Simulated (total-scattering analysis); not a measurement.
# Thermal motion in the diamond-type solid solution Ge₀.₅₅Si₀.₄₅

512 atoms of the diamond-type solid solution Ge₀.₅₅Si₀.₄₅ were heated step by step at zero pressure. The method: classical molecular dynamics, Tersoff potential (Tersoff, Phys. Rev. B 39, 5566 (1989)). On the left stands the X-ray G(r) at three temperatures, each an average over 5.2 ps, on the right the mean square displacement along one direction. The run at 3260 K is left out, neither a sound crystal nor a full liquid.

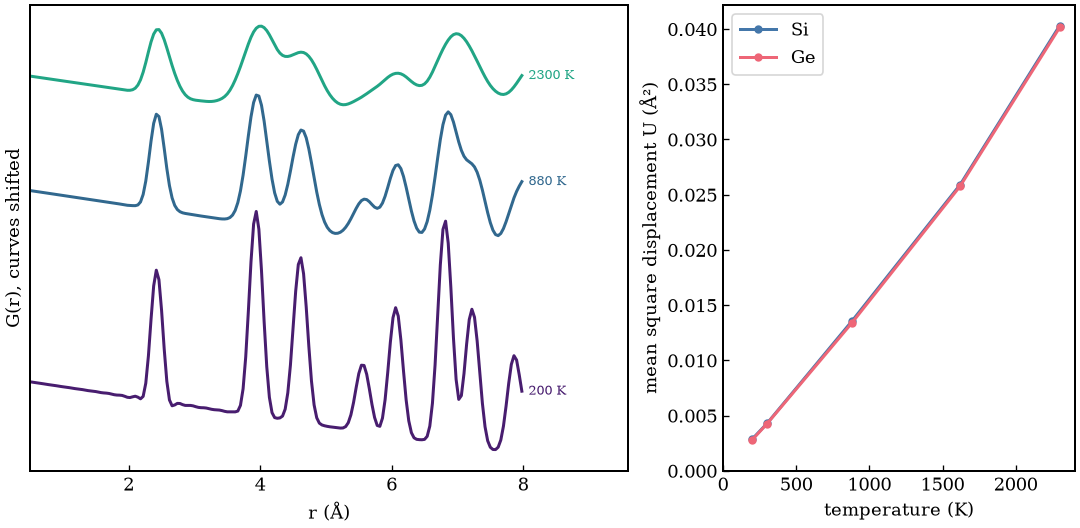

The peaks of G(r) are the distances between atoms; small ripples between them can come from the limited range of Q. Heating makes them wider and lower, since every atom swings further: U of Ge grows from 0.0028 Å² at 200 K to 0.040 Å² at 2300 K. Over that range T rises 11.5-fold and U between 14.0-fold (Si) and 14.3-fold (Ge), more than in proportion, since the vibrations aren't quite harmonic. The motion is classical, so U goes to zero with the temperature; real atoms keep their zero-point motion. None of the runs shown melted in its few picoseconds. A small perfect crystal without a surface can be heated well beyond its melting point before it melts.

Values given without a source come from calculations.

Cost of the run (LAMMPS, dynamics of 58500 steps in all, Si115Ge141, 512 atoms): 29 s of wall time on 1 thread of AMD EPYC 9R45 (Zen 5), shared host.
